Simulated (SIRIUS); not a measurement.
Input file:

```
{
  "control": {
    "processing_unit": "cpu",
    "std_evp_solver_name": "lapack",
    "gen_evp_solver_name": "lapack",
    "verbosity": 2,
    "print_forces": true,
    "ortho_rf": true,
    "use_second_variation": true,
    "rmt_max": 3.0,
    "num_bands_to_print": 24,
    "save_wf": true
  },
  "parameters": {
    "electronic_structure_method": "full_potential_lapwlo",
    "xc_functionals": ["XC_GGA_X_PBE", "XC_GGA_C_PBE"],
    "core_relativity": "dirac",
    "valence_relativity": "iora",
    "num_fv_states": 28,
    "smearing": "fermi_dirac",
    "smearing_width": 0.0018374661,
    "pw_cutoff": 21,
    "gk_cutoff": 4.09,
    "lmax_apw": 11,
    "lmax_rho": 8,
    "lmax_pot": 8,
    "num_mag_dims": 0,
    "auto_rmt": 0,
    "ngridk": [10, 10, 8],
    "shiftk": [0, 0, 0],
    "num_dft_iter": 80,
    "energy_tol": 1e-07,
    "density_tol": 1e-05,
    "use_symmetry": true
  },
  "settings": {"tol_ne": 1e-10},
  "iterative_solver": {"type": "exact"},
  "mixer": {"type": "anderson", "beta": 0.5, "max_history": 8},
  "unit_cell": {
    "lattice_vectors": [[5.9337400313, 0.0, 0.0], [-2.9668700157, 5.1387696066, 0.0], [0.0, 0.0, 6.5762469137]],
    "atom_types": ["B", "Hf"],
    "atom_files": {"B": "B.json", "Hf": "Hf.json"},
    "atoms": {
      "B": [[0.673524, 0.34355, 0.491307], [0.31739, 0.675133, 0.484549]],
      "Hf": [[0.00407, -0.003784, -0.002973]]
    }
  }
}
```

Launched as:

```sh
OMP_NUM_THREADS=1 sirius.scf --input=sirius_start.json --output=start.json
OMP_NUM_THREADS=1 sirius.scf --input=sirius.json --output=output.json --task=1
```

Below, planes, directions and counts refer to the conventional cell (a = 3.14 Å, b = 3.14 Å, c = 3.48 Å, α = 90.00°, β = 90.00°, γ = 120.00°).

Space group P1; not relaxed (largest force 1.3 eV/Å).

Level of theory: SIRIUS Kohn-Sham DFT of a periodic cell, PBE, all-electron FP-LAPW in SIRIUS.

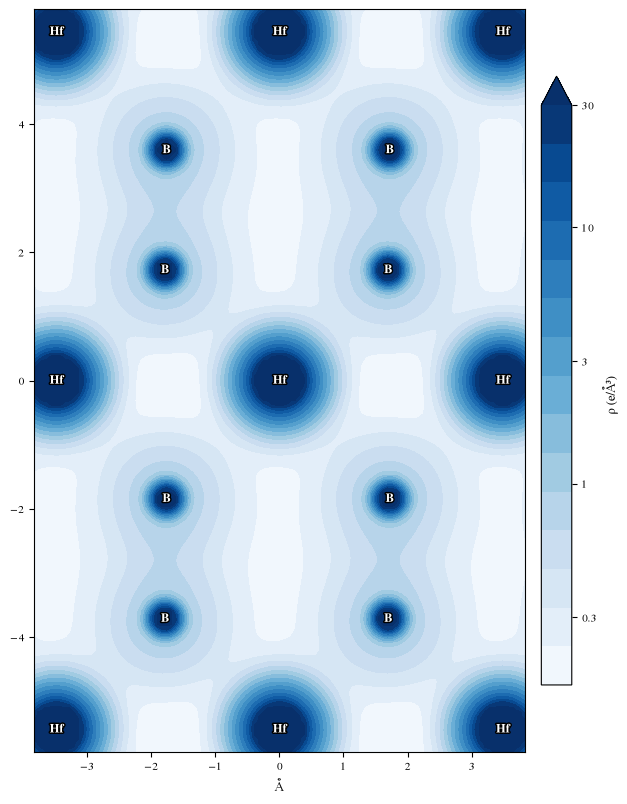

HfB₂. Total electron density on the (110) plane of the conventional cell.

The calculation treats all electrons.

Read the bonding off the picture.

Answer.
- The plane passes through Hf and B nuclei.
- Hf–B (2.42 Å): the density is about 0.38 e/Å³ at the midpoint.
- B–B (1.87 Å): ρ at the midpoint is about 0.68 e/Å³.
- Hf–B (2.48 Å): the density is about 0.34 e/Å³ at the midpoint.
- Hf–B (2.55 Å): the density is about 0.31 e/Å³ at the midpoint.
- Between the atoms the lowest density in this plane is 0.16 e/Å³.

Time and hardware: the PBE single point behind this (3 atoms in its input) took 11 min on one thread of Arm Neoverse V1. The host was shared with other jobs, which can slow a run.
